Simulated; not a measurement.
# GePt23Te36: single-point calculation (part 1 of 3)

System: GePt23Te36 (defect cell, 60 atoms in the cell).
Method: DFT PBE, scalar-relativistic, plane waves, PAW, spin-polarised.

The structure derives from an entry of the Crystallography Open Database.

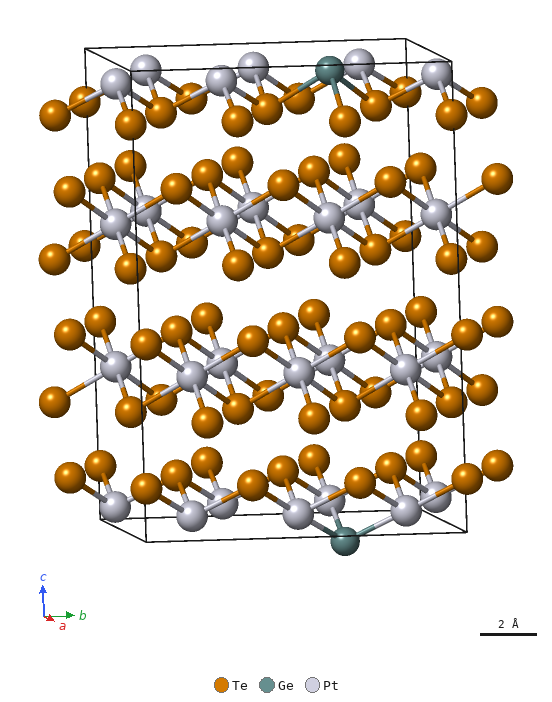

Figure 1. The input geometry (ball-and-stick view of the cell of the calculation, seen slightly off an axis; bonded neighbours outside the cell are drawn too). An atom can appear more than once, as a periodic image.

## The input
```yaml
crystal:
  lattice:
    - [0.0, -6.933399, -1.0e-06]
    - [-12.009, 0.0, 0.0]
    - [0.0, 2.311133, -16.963333]
  atoms:
    - { symbol: Te, position: [0.8587410762, 0.6664837257, 0.5724639249] }
    - { symbol: Te, position: [0.357477228, 0.8338571409, 0.5727416195] }
    - { symbol: Te, position: [0.8587316487, 0.3340718592, 0.57393421] }
    - { symbol: Te, position: [0.3574819598, 0.4991245346, 0.5727331157] }
    - { symbol: Te, position: [0.8587588028, -0.0010692844, 0.5738856385] }
    - { symbol: Te, position: [0.3590230977, 0.1665210941, 0.572221124] }
    - { symbol: Te, position: [0.1425856863, 0.6664715894, 0.4276128909] }
    - { symbol: Te, position: [0.6424921537, 0.8338867995, 0.4269240325] }
    - { symbol: Te, position: [0.1419263729, 0.3326930346, 0.4267544347] }
    - { symbol: Te, position: [0.6425074209, 0.4991767995, 0.426894046] }
    - { symbol: Te, position: [0.1418826678, 0.0002976428, 0.4267420166] }
    - { symbol: Te, position: [0.6423025732, 0.166504314, 0.4265854277] }
    - { symbol: Te, position: [0.9658539227, 0.6665153159, 0.8779126676], spin: 0.2 }
    - { symbol: Te, position: [0.4575700693, 0.8362101472, 0.8829802904], spin: 0.2 }
    - { symbol: Te, position: [0.9588203996, 0.3328130442, 0.8845786771] }
    - { symbol: Te, position: [0.457431367, 0.4967140374, 0.8830117903], spin: 0.2 }
    - { symbol: Te, position: [0.9588319593, 5.9962e-05, 0.8845121458] }
    - { symbol: Te, position: [0.454276496, 0.1664941733, 0.8821232634] }
    - { symbol: Te, position: [0.0407246092, 0.666489154, 0.1140248595] }
    - { symbol: Te, position: [0.5395508365, 0.8348763981, 0.1180145297] }
    - { symbol: Te, position: [0.0398231512, 0.3323597646, 0.1155717407] }
    - { symbol: Te, position: [0.539232236, 0.4979666588, 0.1179435785] }
    - { symbol: Te, position: [0.0397999765, 0.0005221082, 0.1154982426] }
    - { symbol: Te, position: [0.5378961339, 0.1664061719, 0.1159061916] }
    - { symbol: Te, position: [0.760354071, 0.6665170405, 0.2641337514] }
    - { symbol: Te, position: [0.2580316348, 0.8337853079, 0.2647301341] }
    - { symbol: Te, position: [0.7581875451, 0.3336355511, 0.264528647] }
    - { symbol: Te, position: [0.2580101763, 0.4992390091, 0.2646900987] }
    - { symbol: Te, position: [0.7582745767, -0.0005822181, 0.2645440846] }
    - { symbol: Te, position: [0.2574170896, 0.1664964284, 0.2628627362] }
    - { symbol: Te, position: [0.2447189006, 0.6664887406, 0.7365092492] }
    - { symbol: Te, position: [0.7416526563, 0.8332615721, 0.7350938369] }
    - { symbol: Te, position: [0.2433866423, 0.3339960184, 0.7361910124] }
    - { symbol: Te, position: [0.741545134, 0.4997687211, 0.7351060573] }
    - { symbol: Te, position: [0.2434781201, -0.0009434565, 0.7361690362] }
    - { symbol: Te, position: [0.7424294558, 0.166500396, 0.7345959069] }
    - { symbol: Ge, position: [0.6677505902, 0.6664444916, 0.9717535328], spin: 0.2 }
    - { symbol: Pt, position: [0.1506881412, 0.8313687947, 0.9563179059] }
    - { symbol: Pt, position: [0.6483156454, 0.3305329653, 0.9560808196] }
    - { symbol: Pt, position: [0.1506668271, 0.5015945185, 0.9563884487] }
    - { symbol: Pt, position: [0.6482167372, 0.0024649736, 0.9559958032] }
    - { symbol: Pt, position: [0.1508463981, 0.1664104857, 0.9574329537] }
    - { symbol: Pt, position: [0.3529254395, 0.666500451, 0.0433458631], spin: 0.2 }
    - { symbol: Pt, position: [0.8457905982, 0.834598443, 0.0419398134], spin: 0.2 }
    - { symbol: Pt, position: [0.347043329, 0.3339247155, 0.0432216456] }
    - { symbol: Pt, position: [0.8458470452, 0.4982946563, 0.0420448554], spin: 0.2 }
    - { symbol: Pt, position: [0.347194207, -0.0011316204, 0.0432310206] }
    - { symbol: Pt, position: [0.8515954248, 0.1664896771, 0.0445330484] }
    - { symbol: Pt, position: [0.5499024821, 0.6664977161, 0.6529423519] }
    - { symbol: Pt, position: [0.049685336, 0.8320247341, 0.6539574513] }
    - { symbol: Pt, position: [0.5489595209, 0.3326657279, 0.6532784022] }
    - { symbol: Pt, position: [0.0496642284, 0.5009676341, 0.6539757583] }
    - { symbol: Pt, position: [0.5490146663, 0.0003419043, 0.6532337178] }
    - { symbol: Pt, position: [0.0514130762, 0.1665064757, 0.6539406913] }
    - { symbol: Pt, position: [0.4517023299, 0.666523823, 0.3464323131] }
    - { symbol: Pt, position: [0.9509880941, 0.8325520478, 0.3467956826] }
    - { symbol: Pt, position: [0.449339386, 0.3324586729, 0.3460557377] }
    - { symbol: Pt, position: [0.950998621, 0.5004327819, 0.346768518] }
    - { symbol: Pt, position: [0.4493772735, 0.0005584863, 0.346059537] }
    - { symbol: Pt, position: [0.9509508852, 0.1665096328, 0.345780983] }
magnetization:
  spin_polarized: true
basis:
  ecutwfc: 420
  fft_grid_basis: typed
kpoints:
  mp_grid: { grid: [2, 1, 1] }
hamiltonian:
  xc: pbe
  pseudopotentials: { kind: paw }
scf:
  occupations: { method: gaussian, width: 0.05 }
output:
  forces: true
  stress: false
  eigenvalues: true
  bader: true
  write_density: true
  volumetric_format: npy
  populations: true
```

Launched with:
```bash
dft run input.yaml --threads 8 --pin off --max-ram 16384MiB --backend cpu --events-out ev --progress --plain --runs-dir out
```

## Output
```
Engine: dft, aarch64-unknown-linux-gnu
Pseudopotentials: kind: paw
Pseudopotential: Te, paw, valence charge 16, recommended cutoff 420 eV (normal), Te.paw
Pseudopotential: Ge, paw, valence charge 14, recommended cutoff 420 eV (normal), Ge.paw
Pseudopotential: Pt, paw, valence charge 18, recommended cutoff 420 eV (normal), Pt.paw
Functional definition: PBE
  parameter kappa = 0.804
  parameter beta = 0.06672455060314922
  exchange = pbe_x(kappa = kappa, mu = beta*pi^2/3)
  correlation = pbe_c(beta = beta)
Crystal: 60 atoms, lattice volume = 1412.421 Å³
Basis set: ecut = 420 eV, 27615 PW (Γ), exchange–correlation on 96×162×240 points (8 copies of the dense FFT grid, shifted against one another)
Bands: 604, of which v1, the nominal top of the filled ones, is band 502 counted from 1 (501 counted from 0)
Symmetry: 1 space group operations
Space group: P1 (ITA 1), of the structure as read, at distance tolerance 1.1e-4 Å
Magnetic group: BNS 1.1 (UNI 1), of the structure as read, at distance tolerance 1.1e-4 Å
k-points: 2
Non-local potential: Te, projectors of the file, l = 0: 2, l = 1: 2, l = 2: 2, l = 3: 2
Non-local potential: Ge, projectors of the file, l = 0: 2, l = 1: 2, l = 2: 3, l = 3: 1
Non-local potential: Pt, projectors of the file, l = 0: 3, l = 1: 2, l = 2: 2, l = 3: 1
PAW form: soft (Blöchl's): semilocal exchange-correlation on the pseudo side does not see the compensation charge
PAW one-centre angular grid: Te, 590 points (default); XC on 64 Gauss nodes
PAW one-centre angular grid: Ge, 590 points (default); XC on 64 Gauss nodes
PAW one-centre angular grid: Pt, 590 points (default); XC on 64 Gauss nodes
Initial density: superposition of atomic densities (chi_scale 0.1, normalization cell)
Starting moments: Σ|m| = 1.4 μB on 7 of 60 sites
Initial wavefunctions: pseudopotential atomic-orbital guess
Functional: x = pbe(κ = 0.804, μ = 0.2195149727645171), c = pbe(β = 0.06672455060314922)
SCF iter   1: F=—  HF=-543629.769146 eV  |F-HF|=—  |Δ(HF+E_count)|=         —  Δρ=2.75e-2 (↑2.75e-2 ↓2.71e-2)  dr2=4.11e1  dr2_m=4.48e-2  M=0.167 μB ∫|m|=0.242 μB  β_m=0.30  ethr=3.10e-3  ⟨swp⟩=6.0  Hψ=8762  notcnv=0  defer=51
Mixer restart at iter 1: flushing history
preconditioner: auto → Kerker (q_TF=auto, 2.577 Å⁻¹)  [metal: Δε(μ)=0.016 eV  Ē_g=8.785 eV  σ=0.050 eV  W_gap=0.18  n_scr=406 (ndim 8)  ℏωp=21.0 eV  f_vac=0.004  D(μ)=28.61/eV (n_scr^D=160)]
spin=Collinear: Kerker preconditioning applied to the charge; magnetization (m = ρ↑ − ρ↓) channel mixes plain (no charge-response kernel on spin).
SCF iter   2: F=—  HF=-543625.011967 eV  |F-HF|=—  |Δ(HF+E_count)|=    4.76e0  Δρ=1.66e-2 (↑1.66e-2 ↓1.63e-2)  dr2=1.46e1  dr2_m=2.39e-2  M=0.088 μB ∫|m|=0.165 μB  β_m=0.47  ethr=3.10e-3  ⟨swp⟩=2.0  Hψ=2816  notcnv=0  defer=353
preconditioner: auto → Resta (q_TF=auto, 2.577 Å⁻¹)  ε∞=6.6  [insulator: Δε(μ)=0.054 eV  Ē_g=8.847 eV  σ=0.050 eV  W_gap=0.56  n_scr=406 (ndim 8)  ℏωp=21.0 eV  f_vac=0.005  D(μ)=20.42/eV (n_scr^D=100)  ε∞_Penn≈6.6]
spin=Collinear: Resta preconditioning applied to the charge; magnetization (m = ρ↑ − ρ↓) channel mixes plain (no charge-response kernel on spin).
SCF iter   3: F=—  HF=-543623.414236 eV  |F-HF|=—  |Δ(HF+E_count)|=    1.60e0  Δρ=5.80e-3 (↑5.80e-3 ↓5.70e-3)  dr2=3.35e0  dr2_m=2.96e-3  M=0.055 μB ∫|m|=0.083 μB  β_m=0.57  ethr=1.46e-3  ⟨swp⟩=2.0  Hψ=3098  notcnv=0  defer=368
SCF iter   4: F=—  HF=-543623.459743 eV  |F-HF|=—  |Δ(HF+E_count)|=   4.55e-2  Δρ=3.55e-3 (↑3.53e-3 ↓3.55e-3)  dr2=5.01e0  dr2_m=6.47e-4  M=0.023 μB ∫|m|=0.045 μB  β_m=0.53  ethr=3.34e-4  ⟨swp⟩=2.8  Hψ=2819  notcnv=0  defer=366
SCF iter   5: F=—  HF=-543623.252974 eV  |F-HF|=—  |Δ(HF+E_count)|=   2.07e-1  Δρ=7.63e-4 (↑7.63e-4 ↓7.61e-4)  dr2=3.99e-2  dr2_m=9.02e-6  M=0.012 μB ∫|m|=0.018 μB  β_m=0.61  ethr=3.34e-4  ⟨swp⟩=2.0  Hψ=2452  notcnv=0  defer=366
SCF iter   6: F=—  HF=-543623.261922 eV  |F-HF|=—  |Δ(HF+E_count)|=   8.95e-3  Δρ=3.57e-4 (↑3.55e-4 ↓3.57e-4)  dr2=1.95e-2  dr2_m=7.94e-6  M=0.005 μB ∫|m|=0.008 μB  β_m=0.64  ethr=3.97e-6  ⟨swp⟩=2.0  Hψ=3152  notcnv=0  defer=366
SCF iter   7: F=—  HF=-543623.264152 eV  |F-HF|=—  |Δ(HF+E_count)|=   2.23e-3  Δρ=2.03e-4 (↑2.03e-4 ↓2.01e-4)  dr2=6.43e-3  dr2_m=2.43e-6  M=0.003 μB ∫|m|=0.005 μB  β_m=0.71  ethr=1.94e-6  ⟨swp⟩=1.0  Hψ=2416  notcnv=0  defer=366
SCF iter   8: F=—  HF=-543623.265441 eV  |F-HF|=—  |Δ(HF+E_count)|=   1.29e-3  Δρ=1.08e-4 (↑1.08e-4 ↓1.07e-4)  dr2=1.66e-3  dr2_m=2.41e-7  M=0.002 μB ∫|m|=0.003 μB  β_m=0.69  ethr=6.40e-7  ⟨swp⟩=1.0  Hψ=2416  notcnv=0  defer=366
SCF iter   9: F=—  HF=-543623.265635 eV  |F-HF|=—  |Δ(HF+E_count)|=   1.95e-4  Δρ=3.66e-5 (↑3.65e-5 ↓3.66e-5)  dr2=2.83e-4  dr2_m=1.94e-8  M=0.002 μB ∫|m|=0.002 μB  β_m=0.72  ethr=1.66e-7  ⟨swp⟩=2.0  Hψ=2658  notcnv=0  defer=366
SCF iter  10: F=—  HF=-543623.265682 eV  |F-HF|=—  |Δ(HF+E_count)|=   4.61e-5  Δρ=2.15e-5 (↑2.10e-5 ↓2.15e-5)  dr2=7.20e-5  dr2_m=7.63e-9  M=0.001 μB ∫|m|=0.001 μB  β_m=0.65  ethr=2.82e-8  ⟨swp⟩=2.0  Hψ=3162  notcnv=0  defer=366
SCF iter  11: F=—  HF=-543623.265686 eV  |F-HF|=—  |Δ(HF+E_count)|=   4.11e-6  Δρ=8.87e-6 (↑8.87e-6 ↓8.81e-6)  dr2=9.58e-6  dr2_m=4.06e-9  M=0.001 μB ∫|m|=0.001 μB  β_m=0.71  ethr=7.17e-9  ⟨swp⟩=2.0  Hψ=2846  notcnv=0  defer=366
SCF iter  12: F=—  HF=-543623.265693 eV  |F-HF|=—  |Δ(HF+E_count)|=   7.13e-6  Δρ=5.35e-6 (↑5.35e-6 ↓5.30e-6)  dr2=3.36e-6  dr2_m=1.30e-9  M=0.000 μB ∫|m|=0.000 μB  β_m=0.75  ethr=9.54e-10  ⟨swp⟩=2.0  Hψ=2996  notcnv=0  defer=366
SCF iter  13: F=—  HF=-543623.265694 eV  |F-HF|=—  |Δ(HF+E_count)|=   8.09e-7  Δρ=3.18e-6 (↑3.10e-6 ↓3.18e-6)  dr2=1.48e-6  dr2_m=5.58e-10  M=0.000 μB ∫|m|=0.000 μB  β_m=0.74  ethr=3.34e-10  ⟨swp⟩=2.0  Hψ=4234  notcnv=0  defer=366
SCF iter  14: F=—  HF=-543623.265694 eV  |F-HF|=—  |Δ(HF+E_count)|=   1.05e-8  Δρ=1.58e-6 (↑1.58e-6 ↓1.53e-6)  dr2=1.57e-6  dr2_m=1.48e-10  M=0.000 μB ∫|m|=0.000 μB  β_m=0.65  ethr=1.47e-10  ⟨swp⟩=2.0  Hψ=3429  notcnv=0  defer=366
SCF iter  15: F=—  HF=-543623.265694 eV  |F-HF|=—  |Δ(HF+E_count)|=   1.18e-8  Δρ=5.86e-7 (↑5.76e-7 ↓5.86e-7)  dr2=9.79e-8  dr2_m=8.20e-11  M=0.000 μB ∫|m|=0.000 μB  β_m=0.71  ethr=1.47e-10  ⟨swp⟩=1.0  Hψ=2416  notcnv=0  defer=366
SCF iter  16: F=-543623.265694 eV  HF=-543623.265694 eV  |F-HF|=2.85e-8  |Δ(HF+E_count)|=   4.82e-8  Δρ=4.08e-7 (↑3.96e-7 ↓4.08e-7)  dr2=3.62e-8  dr2_m=4.45e-11  M=0.000 μB ∫|m|=0.000 μB  ethr=9.76e-12  ⟨swp⟩=10.8  Hψ=11813  notcnv=0
SCF 1 converged in 16 iterations: F = -543623.265694 eV  dr2 = 3.62e-8
  greatest PAW one-centre occupation: 1.000 electrons in one spin orbital (limit 2), on the Pt atom at site 50 (counted from 0), in its partial waves of l = 0
```

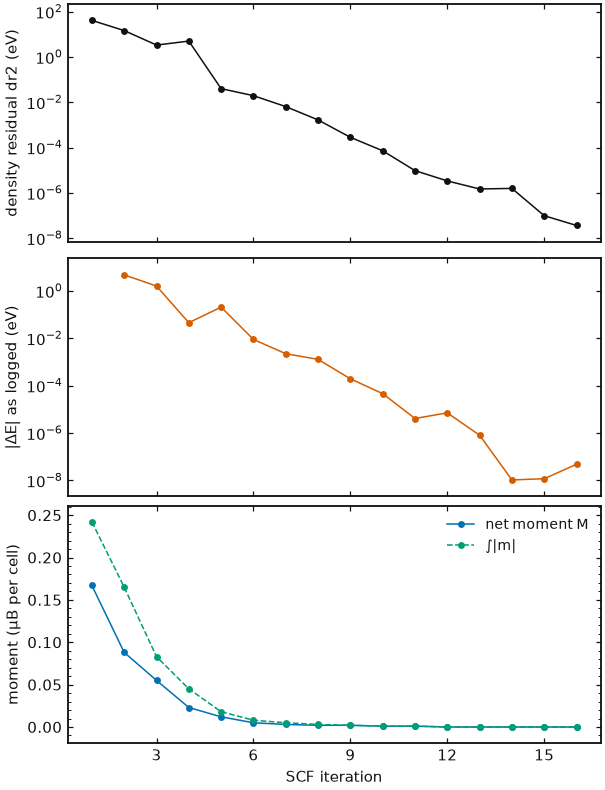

Figure 2. Convergence of the self-consistent field: density residual dr2, size of the energy change and magnetic moment against the SCF iteration. The residual falls almost steadily, with no more than small rises. The net moment goes from 0.2 to 0.0 μB per cell, and ∫|m| falls to zero.

The run behind this (60 atoms in its input) took 5.4 min of wall time on 8 threads of Arm Neoverse N1, with a peak memory of 11 GiB. The host was shared with other jobs. The program was a development build.
